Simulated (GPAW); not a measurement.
Input

```
from ase.dft.bandgap import bandgap
from ase.io import read, write
from ase.units import Bohr, GPa
from gpaw import GPAW, PW
from gpaw.elf import elf_from_dft_calculation

atoms = read('POSCAR')

calc = GPAW(mode=PW(510),
            xc='RPBE',
            kpts={'size': (4, 4, 3), 'gamma': True},
            occupations={'name': 'fermi-dirac', 'width': 0.01},
            nbands=39,
            convergence={'density': 1e-05, 'energy': 1e-05},
            maxiter=150,
            txt='gpaw.txt')
atoms.calc = calc
energy = atoms.get_potential_energy()
forces = atoms.get_forces()
stress = atoms.get_stress()
calc.write('gs.gpw')
write('result.traj', atoms)
print(f'Energy: {energy:.6f} eV')
print('Forces (eV/A):')
print(forces.round(4))
print('Stress (GPa):', (stress / GPa).round(3))
print('Fermi level:', round(calc.get_fermi_level(), 4), 'eV')
print(f'Gap: {bandgap(calc)[0]:.4f} eV, direct: {bandgap(calc, direct=True)[0]:.4f} eV')

# fields on the real-space grid
write('density.cube', atoms, data=calc.get_pseudo_density() * Bohr**3)
write('potential.cube', atoms, data=calc.get_electrostatic_potential())
write('elf.cube', atoms, data=elf_from_dft_calculation(calc).data)
```

Command:

```sh
OMP_NUM_THREADS=1 python run.py
```

Below, planes, directions and counts refer to the conventional cell (a = 3.49 Å, b = 3.49 Å, c = 6.12 Å, α = 90.00°, β = 90.00°, γ = 90.00°).

Space group P4₂/mmc; a structure from a database of computed crystals, not necessarily the ambient phase; computed pressure about 6 GPa in this cell.

All numbers below come from GPAW 26.7.0, Kohn-Sham DFT of a periodic cell, RPBE, GPAW PAW data sets (gpaw-data 1.2.1).

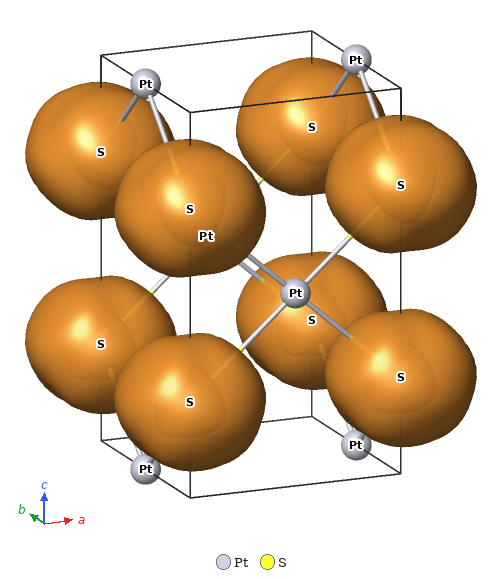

PtS. Isosurface of the electron localisation function at 0.6 (orange), seen slightly off an axis. Core shells and regions of very low density are left out. Sticks mark near contacts.

In a PAW calculation such maps are meaningful between the atoms, not at the nuclei.

> Describe the localisation domains.

At this value the surface marks out two regions wrapped around S (the valence shell of each), counted in one cell of 4 atoms. Any copies at cell faces, edges or corners count once.

Values along the shortest contacts:
Pt–S (2.32 Å): the ELF peaks at about 0.85 in the valence shell of S, 0.8 Å from its nucleus, and is about 0.50 at the midpoint.

> Does the calculation give a band gap?

It is gapped, with a Kohn–Sham gap of 0.42 eV on the k-point mesh (the band edges may lie off the mesh, which would make the gap smaller).

The GPAW run behind this (4 atoms in its input) took 28 s (wall time) on one thread of Arm Neoverse V1. The host was shared with other jobs, which can slow a run.
